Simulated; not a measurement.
## Band-structure calculation, with input and output: MnCu₂SnS₄

MnCu₂SnS₄ (I-42m, 8 atoms in the cell), computed with DFT r2SCAN, scalar-relativistic, plane waves, PAW, spin-polarised.

The structure derives from a Materials Project entry. Figures and captions count atoms from 1; the log counts them from 0 in places.

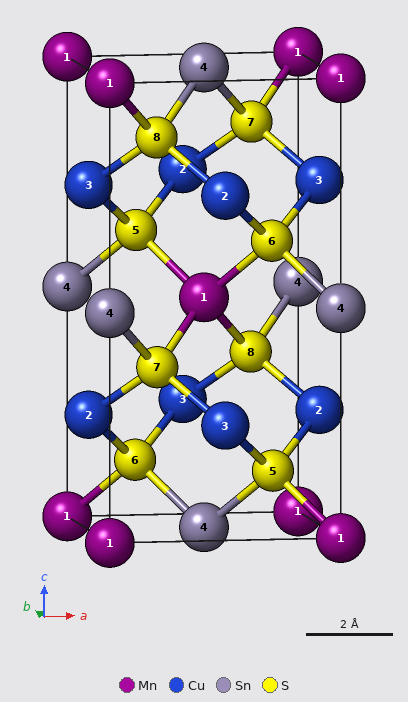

The structure (ball-and-stick view of the cell 2 times as large as that of the calculation, set on its symmetry axes, seen slightly off an axis; atoms are numbered from 1 in the order of the input). An atom can appear more than once, as a periodic image.

Input
```yaml
crystal:
  lattice:
    - [-2.7422952089, 2.7422952089, 5.404189419]
    - [2.7422952089, -2.7422952089, 5.404189419]
    - [2.7422952089, 2.7422952089, -5.404189419]
  atoms:
    - { symbol: Mn, position: [0.0, 0.0, 0.0], spin: 4.58 }
    - { symbol: Cu, position: [0.75, 0.25, 0.5] }
    - { symbol: Cu, position: [0.25, 0.75, 0.5] }
    - { symbol: Sn, position: [0.5, 0.5, 0.0] }
    - { symbol: S, position: [0.3830454558, 0.8867370066, 0.0] }
    - { symbol: S, position: [0.8867370066, 0.3830454558, 0.0] }
    - { symbol: S, position: [0.6169545442, 0.6169545442, 0.5036915508] }
    - { symbol: S, position: [0.1132629934, 0.1132629934, 0.4963084492] }
basis:
  ecutwfc: 500
kpoints:
  mp_grid: { grid: [10, 10, 10] }
  band_path:
    path:
      - [[0.0, 0.0, 0.0], [0.0, 0.0, 0.5], [0.25, 0.25, 0.25], [0.0, 0.5, 0.0], [0.0, 0.0, 0.0], [0.5, 0.5, -0.5], [0.31437353, 0.68562647, -0.31437353]]
      - [[-0.31437353, 0.31437353, 0.31437353], [0.0, 0.0, 0.0]]
      - [[0.0, 0.0, 0.5], [-0.12874705, 0.12874705, 0.5]]
      - [[0.5, 0.5, -0.12874705], [0.5, 0.5, -0.5]]
    npoints: 14
hamiltonian:
  xc: r2scan
scf:
  occupations: { method: gaussian, width: 0.01 }
  n_extra_bands: 20
output:
  forces: true
  stress: true
  eigenvalues: true
  populations: true
  dos: { projected: true, de: 0.02, nscf_kmesh: { grid: [15, 15, 15] } }
  bader: true
  write_density: true
  write_potential: true
  elf: true
  volumetric_format: npy
magnetization:
  spin_polarized: true
checkpoint:
  read: start.run
  write: ck
  compress: false
  write_wavefunctions: false
  write_every: 100000
```

Machine: 2 threads of Intel Xeon (Granite Rapids), 192 GiB of memory available, shared host.

Launched with:
```bash
dft run input.yaml --threads 2 --pin off --max-ram 5120MiB --backend cpu --events-out ev --progress --plain --runs-dir out
```

The program's output
```
scf.n_extra_bands = 20 over 46 filled bands (N_el = 91.0): the run solves 66 bands
Engine: dft, x86_64-unknown-linux-gnu
Pseudopotentials: kind: paw
Pseudopotential: Mn, paw, valence charge 15, recommended cutoff 500 eV (meta_gga), Mn.paw
Pseudopotential: Cu, paw, valence charge 19, recommended cutoff 500 eV (meta_gga), Cu.paw
Pseudopotential: Sn, paw, valence charge 14, recommended cutoff 500 eV (meta_gga), Sn.paw
Pseudopotential: S, paw, valence charge 6, recommended cutoff 500 eV (meta_gga), S.paw
Functional definition: r2SCAN
  parameter k0 = 0.174
  parameter k1 = 0.065
  parameter a1 = 4.9479
  exchange = r2scan_x(k0 = k0, k1 = k1, a1 = a1)
  correlation = r2scan_c
Crystal: 8 atoms, lattice volume = 162.562 Å³
Basis set: ecut = 500 eV, 4127 PW (Γ), exchange–correlation on 200×200×200 points (64 copies of the dense FFT grid, shifted against one another)
Bands: 66, of which v1, the nominal top of the filled ones, is band 46 counted from 1 (45 counted from 0)
Symmetry: 8 space group operations
Space group: I-42m (ITA 121), of the structure as read, at distance tolerance 5.5e-5 Å
Magnetic group: BNS 121.327 (UNI 987), of the structure as read, at distance tolerance 5.5e-5 Å
k-points: 102 of 1000 (time reversal used)
Non-local potential: Mn, projectors of the file, l = 0: 3, l = 1: 2, l = 2: 3, l = 3: 1
Non-local potential: Cu, projectors of the file, l = 0: 3, l = 1: 2, l = 2: 3, l = 3: 1
Non-local potential: Sn, projectors of the file, l = 0: 2, l = 1: 2, l = 2: 2, l = 3: 2
Non-local potential: S, projectors of the file, l = 0: 2, l = 1: 2, l = 2: 2
PAW form: soft (Blöchl's): semilocal exchange-correlation on the pseudo side does not see the compensation charge
PAW frozen core: Mn, regenerated for the run's functional (the file was generated under x = pbe(κ = 0.804, μ = 0.2195149727645171), c = pbe(β = 0.06672455060314922))
PAW frozen core: Cu, regenerated for the run's functional (the file was generated under x = pbe(κ = 0.804, μ = 0.2195149727645171), c = pbe(β = 0.06672455060314922))
PAW frozen core: Sn, regenerated for the run's functional (the file was generated under x = pbe(κ = 0.804, μ = 0.2195149727645171), c = pbe(β = 0.06672455060314922))
PAW frozen core: S, regenerated for the run's functional (the file was generated under x = pbe(κ = 0.804, μ = 0.2195149727645171), c = pbe(β = 0.06672455060314922))
PAW one-centre angular grid: Mn, 590 points (default); XC on 160 Gauss nodes
PAW one-centre angular grid: Cu, 590 points (default); XC on 160 Gauss nodes
PAW one-centre angular grid: Sn, 590 points (default); XC on 249 of its mesh's 2787 points in the sphere
PAW one-centre angular grid: S, 302 points (default); XC on 160 Gauss nodes
Initial density: read from a saved state, or passed on in memory by an earlier SCF of this step, an earlier step, the calling program or the single point that the run made first
Stability of the state it starts from, as read at its close in the collinear treatment: not read, because the mixer in use, unlike msr1, does not test its closes by its own steps (another_mixer); its run was given moments
Starting moments: Σ|m| = 4.58 μB on 1 of 8 sites; this step starts from the density that it was given
Initial wavefunctions: pseudopotential atomic-orbital guess
Functional: x = r2scan, c = r2scan; τ floored in thin density (d = 2e-4 eV/Å³)
iter 1 solved again at ethr=1.27e-7 eV; its pass at ethr=3.10e-3 eV (dr2=1.16e-4 eV) is discarded
SCF iter   1: F=—  HF=-26833.199727 eV  |F-HF|=—  |Δ(HF+E_count)|=         —  Δρ=2.99e-7 (↑2.84e-7 ↓2.99e-7)  dr2=2.52e-10  dr2_τ=5.27e-12  dr2_m=2.22e-12  M=5.000 μB ∫|m|=5.049 μB  β_m=1.20  ethr=1.27e-7  ⟨swp⟩=6.2  Hψ=105686  notcnv=0  defer=3
eigensolver tolerance schedule: the retry pair's looser diagonalisation over-reported the residual by 459625.18 of it (diagonalisation noise at an unbounded share of the residual, at the tolerance the schedule requests for it); recorded, not acted on — ethr = c·dr2/N_el stays at c = 1.0e-1
preconditioner: auto → Resta (q_TF=auto, 2.477 Å⁻¹)  ε∞=4.1  [insulator: Δε(μ)=0.167 eV  Ē_g=13.441 eV  σ=0.010 eV  W_gap=1.00  n_scr=36 (ndim 8)  ℏωp=23.8 eV  f_vac=0.039  D(μ)=0.00/eV (n_scr^D=0)  ε∞_Penn≈4.1]
spin=Collinear: Resta preconditioning applied to the charge; magnetization (m = ρ↑ − ρ↓) channel mixes plain (no charge-response kernel on spin).
SCF iter   2: F=—  HF=-26833.199696 eV  |F-HF|=—  |Δ(HF+E_count)|=   3.17e-5  Δρ=9.78e-8 (↑9.03e-8 ↓9.78e-8)  dr2=3.03e-11  dr2_τ=4.72e-12  dr2_m=1.91e-12  M=5.000 μB ∫|m|=5.049 μB  β_m=1.20  ethr=1.00e-12  ⟨swp⟩=11.2  Hψ=86664  notcnv=0  κ⁻¹=1.0e0(r=1)
SCF iter   3: F=-26833.199696 eV  HF=-26833.199696 eV  |F-HF|=3.64e-12  |Δ(HF+E_count)|=  3.64e-12  Δρ=6.61e-8 (↑6.35e-8 ↓6.61e-8)  dr2=1.53e-11  dr2_τ=3.33e-13  dr2_m=8.99e-14  M=5.000 μB ∫|m|=5.049 μB  ethr=1.00e-12  ⟨swp⟩=4.0  Hψ=52083  notcnv=0
SCF 1 converged in 3 iterations: F = -26833.199696 eV  dr2 = 1.53e-11
  greatest PAW one-centre occupation: 1.005 electrons in one spin orbital (limit 2), on the Mn atom at site 0 (counted from 0), in its partial waves of l = 1
this state was not tested for a lower state beside it, because the mixer in use, unlike msr1, does not test its closes by its own steps (another_mixer; see scf.mixing.algorithm and scf.lower_state_search)
NSCF: frozen V_eff on 130 k-points
NSCF: frozen V_eff on 288 k-points
SCF converged after 3 iterations
Magnetization: 5.0000 μB (48.0000 up, 43.0000 down)
Absolute magnetization: 5.0497 μB (∫|ρ↑−ρ↓|, with the PAW one-centre terms)
Spin contamination: 0.0215 ħ² per cell (⟨S²⟩ above its minimum at these occupations)
Per-site moments (μB) at R_I (Å): [(4.161226524100368, 0.9960323536043164), (0.04604648297577167, 0.9503787634243956), (0.046046482975771505, 0.9503787634243956), (0.02045348154634766, 1.0054727115725455), (0.03176387325313488, 0.950378763424396), (0.03176387325313586, 0.950378763424396), (0.03176387325313587, 0.9503787634243956), (0.03176387325313578, 0.9503787634243959)]
Free energy (F): -26833.199696 eV
Harris-Foulkes:  -26833.199696 eV  (|F-HF|=3.64e-12)
Internal energy: -26833.199696 eV  (E = F + TS)
E sigma→0 (E₀):  -26833.199696 eV
Fermi energy:    8.469034 eV
--- Per-component energies (eV) ---
  E_band       = -1536.126967
  E_kinetic    = 1512.717586
  E_local      = -15656.703333  (includes V_loc(G=0)·N_el)
  E_nonlocal   = 1143.591503
  E_hartree    = 7010.791299
  E_xc         = -1012.589132
  E_vxc        = -883.773956  (∫ρ·V_xc dr)
  E_paw        = -11290.223403  (= ΣΔE_a)
  E_vpaw       = -1725.877379  (= ΣTr[D̂ρ^β])
  E_aug_tail   = 0.000287  (compensation charges beyond the density's cutoff)
  E_vtau       = 52.335534  (kinetic-family band-sum trace: ∫τ·v_τ [+ j·A + Jᵃ·Aᵃ] dr)
  E_ewald      = -8540.195496
  E_core_change = -0.589006  (= ΣΔE_core)
  E_smearing   = -0.000000  (= −TS)
  E_closure    = 0.000000  (closes the sum)
  Σ components = -26833.199696   (vs F -26833.199696, Δ=0.00e0)
--- Forces (eV/Å), atoms counted from 1 ---
  atom   1  Mn    -0.00000000     0.00000000    -0.00000000
  atom   2  Cu    -0.00000000    -0.00000000     0.00000000
  atom   3  Cu    -0.00000000     0.00000000     0.00000000
  atom   4  Sn    -0.00000000     0.00000000     0.00000000
  atom   5  S     -0.00003805     0.00003805     0.00010512
  atom   6  S      0.00003805    -0.00003805     0.00010512
  atom   7  S     -0.00003805    -0.00003805    -0.00010512
  atom   8  S      0.00003805     0.00003805    -0.00010512
  max |Σ_I F_I| component: 3.60e-17 eV/Å
--- Stress (GPa, compression-positive) ---
       -0.001223       0.000000       0.000000
        0.000000      -0.001223      -0.000000
       -0.000000      -0.000000      -0.015413
  P = ⅓ Tr σ = -0.0060 GPa (-0.060 kbar)
--- Band table (eV; the first three rows and the last of 204) ---
  k-point 0 ↑: bands = ["-107.3078", "-107.3078", "-77.0348", "-63.1797", "-63.1797", "-63.1795", "-63.1795", "-63.1173", "-63.1173", "-44.5608", "-44.5054", "-44.5054", "-14.9510", "-14.9510", "-14.9403", "-14.8542", "-14.8514", "-6.9854", "-5.4730", "-5.4730", "-5.4656", "-0.0983", "2.4747", "2.7364", "2.8347", "3.2591", "3.4080", "3.4080", "3.7111", "3.7111", "3.8110", "4.1349", "4.1349", "4.8158", "5.2555", "5.3413", "5.9191", "5.9191", "6.2039", "6.2778", "6.3201", "6.3421", "6.3421", "6.7008", "6.7034", "8.3437", "8.3437", "8.3854", "8.7276", "10.5206", "11.7503", "12.1926", "12.1926", "13.2054", "13.6497", "13.8043", "13.8043", "15.0890", "15.4742", "15.6595", "15.6595", "15.8330", "18.1426", "19.0706", "19.0901", "19.6490"]
  k-point 1 ↑: bands = ["-107.3078", "-107.3078", "-77.0348", "-63.1797", "-63.1797", "-63.1795", "-63.1795", "-63.1173", "-63.1173", "-44.5608", "-44.5054", "-44.5054", "-14.9511", "-14.9510", "-14.9404", "-14.8541", "-14.8513", "-6.9339", "-5.5198", "-5.5006", "-5.4652", "-0.0652", "2.4601", "2.6933", "2.7080", "3.2230", "3.3964", "3.6245", "3.6536", "3.7204", "3.8221", "4.1222", "4.1315", "4.8824", "5.2461", "5.3901", "5.7643", "5.8812", "6.2250", "6.2801", "6.3187", "6.3728", "6.4614", "6.7403", "6.8206", "7.8758", "8.2319", "8.3150", "9.1617", "10.7593", "11.8448", "12.1932", "12.1997", "13.1775", "13.8252", "13.8496", "13.9130", "14.6804", "15.3100", "15.3970", "16.4058", "16.4318", "17.8247", "18.1901", "18.5727", "18.8210"]
  k-point 2 ↑: bands = ["-107.3078", "-107.3078", "-77.0348", "-63.1797", "-63.1796", "-63.1796", "-63.1795", "-63.1173", "-63.1173", "-44.5608", "-44.5054", "-44.5054", "-14.9512", "-14.9511", "-14.9406", "-14.8540", "-14.8511", "-6.7886", "-5.6330", "-5.5710", "-5.4769", "-0.0104", "2.3775", "2.3904", "2.7417", "3.2338", "3.4144", "3.5801", "3.6914", "3.7619", "3.8987", "4.1331", "4.1388", "5.0450", "5.2245", "5.5529", "5.6144", "5.8160", "6.2264", "6.2326", "6.4280", "6.4286", "6.7110", "6.8271", "7.1318", "7.3349", "7.8253", "8.2252", "9.5611", "11.2429", "11.8263", "12.1867", "12.4288", "13.4750", "13.7453", "13.9204", "14.2615", "14.2982", "15.5386", "15.5590", "16.4616", "16.8900", "17.2383", "17.5169", "17.7631", "17.8398"]
  k-point 101 ↓: bands = ["-107.2399", "-107.2399", "-70.9859", "-63.1097", "-63.1097", "-63.1095", "-63.1095", "-63.0568", "-63.0567", "-38.5316", "-38.4834", "-38.4834", "-14.9357", "-14.9357", "-14.9286", "-14.8405", "-14.8395", "-6.3663", "-6.0948", "-5.4040", "-5.4040", "0.1133", "2.4147", "3.1869", "3.3831", "3.7081", "3.7081", "3.8920", "4.2549", "4.2862", "4.2862", "4.6845", "4.6845", "6.0226", "6.2484", "6.3492", "6.3492", "6.3494", "6.4129", "6.8889", "7.2611", "7.6613", "7.6613", "8.8454", "9.8163", "9.8163", "10.0562", "10.6198", "11.3674", "11.4328", "11.8132", "11.8132", "12.2562", "13.1040", "13.2704", "13.8842", "15.3967", "15.3967", "16.1271", "16.8873", "16.8873", "17.2046", "18.6717", "18.6783", "18.8848", "19.5684"]
--- Löwdin populations: 8 sites ---
  site symbol       q [e]    m [muB]
     0     Mn     13.9222     4.5362
     1     Cu     18.3812     0.0317
     2     Cu     18.3812     0.0317
     3     Sn     13.1675     0.0467
     4      S      6.6285     0.0712
     5      S      6.6285     0.0712
     6      S      6.6285     0.0712
     7      S      6.6285     0.0712
  spilling = 0.006965 (of n_electrons = 91.000000)
--- Bader charges: 8 sites ---
  site symbol  charge [e]  shift [e]    m [muB]
     0     Mn      1.2060     0.0007     4.4759
     1     Cu      0.5403     0.0008     0.0526
     2     Cu      0.5403     0.0008     0.0526
     3     Sn      1.5254     0.0020     0.0483
     4      S     -0.9530     0.0008     0.0926
     5      S     -0.9530     0.0008     0.0926
     6      S     -0.9530     0.0008     0.0926
     7      S     -0.9530     0.0008     0.0926
  estimated error of the sums over rays = 2.9e-4 e
```

File populations.tsv
```
# site	symbol	l	j	q_up	q_dn
# orbitals = lowdin
# n_electrons = 91.000000
# spilling = 0.006965
0	Mn	0_3S	-	0.999671	0.999745
0	Mn	0_4S	-	0.292343	0.234960
0	Mn	1_3P	-	2.999310	2.998333
0	Mn	2_3D	-	4.937886	0.459929
1	Cu	0_3S	-	0.998685	0.998672
1	Cu	0_4S	-	0.294962	0.290697
1	Cu	1_3P	-	2.999525	2.999482
1	Cu	2_3D	-	4.913309	4.885916
2	Cu	0_3S	-	0.998685	0.998672
2	Cu	0_4S	-	0.294962	0.290697
2	Cu	1_3P	-	2.999525	2.999482
2	Cu	2_3D	-	4.913309	4.885916
3	Sn	0_5S	-	0.633600	0.619030
3	Sn	1_5P	-	0.977003	0.945173
3	Sn	2_4D	-	4.996506	4.996227
4	S	0_3S	-	0.882835	0.871228
4	S	1_3P	-	2.467033	2.407404
5	S	0_3S	-	0.882835	0.871228
5	S	1_3P	-	2.467033	2.407404
6	S	0_3S	-	0.882835	0.871228
6	S	1_3P	-	2.467033	2.407404
7	S	0_3S	-	0.882835	0.871228
7	S	1_3P	-	2.467033	2.407404
```

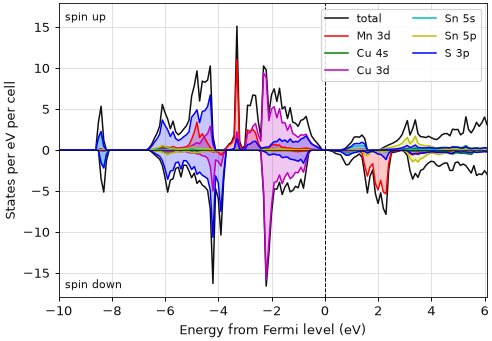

Density of states (projected on Löwdin-orthogonalised atomic shells), with energies from the Fermi level.

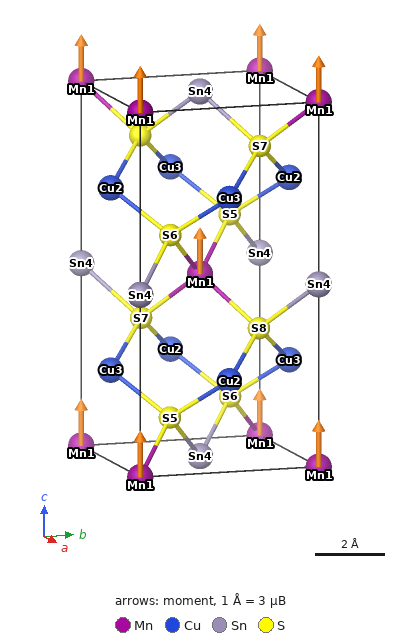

Magnetic moments of the sites as orange arrows (ball-and-stick view of the cell 2 times as large as that of the calculation, set on its symmetry axes, seen slightly off an axis; atoms are numbered from 1 in the order of the input); small moments hardly show. The run is collinear, so the axis drawn is arbitrary. Site moments: Mn1 (4.16 μB). They are counted near the atoms and needn't add up to the moment of the cell.

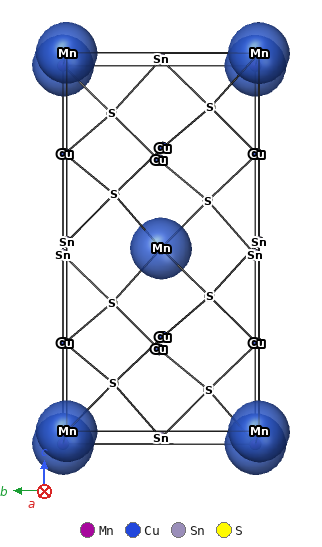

Isosurface of the spin density at +0.3 e/Å³ (blue), seen at an oblique angle. Sticks mark near contacts. The outline is the cell set on symmetry axes. The cell of the calculation (8 atoms) carries 5.0 μB net. In a PAW calculation such maps are meaningful between the atoms, not at the nuclei.

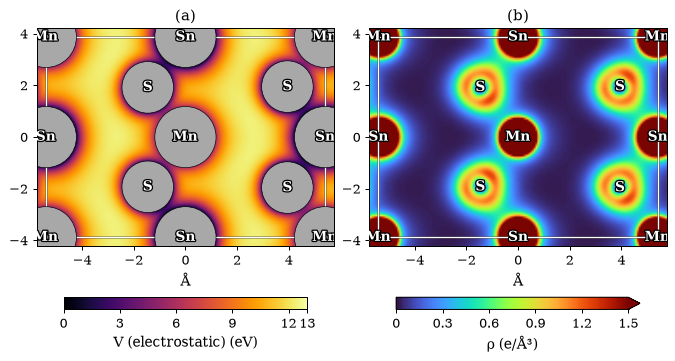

(a) electrostatic potential energy of an electron; (b) valence charge density (pseudo) on the (11̄0) plane of the conventional cell. Grey discs, where drawn, cover atomic cores. The section cuts through Mn, Sn and S sites. Mn–S (2.41 Å): ρ is about 0.47 e/Å³ halfway. Sn–S (2.44 Å): ρ is about 0.56 e/Å³ halfway. Away from the nuclei the density in this plane falls to 0.02 e/Å³ at its lowest. Outside the cores the potential energy rises away from the atoms and is highest about 2.1 Å from the nearest atoms; outside the discs it spans about 12 eV, and its zero is arbitrary.

Key numbers

```csv
quantity,value
outcome,converged
space group (tolerance 0.01 Å),I-42m (121)
electrons treated,91
free energy,−26833.1997 eV
Fermi energy,8.469 eV
gap on the k-point mesh,0.17 eV
gap on the band path,0.17 eV
net moment of the cell,5.00 μB
integrated absolute moment,5.05 μB
pressure,−0.01 GPa
largest force (length of the vector),under 0.001 eV/Å
wall time,7.4 min (CPU time 14 min)
peak memory,3.6 GiB
```

Notes

The electronic state found may not be the lowest one. Warnings of the run: the state was not tested for a lower one. Semilocal DFT without U tends to delocalise the d electrons of such compounds and to underestimate the gap.
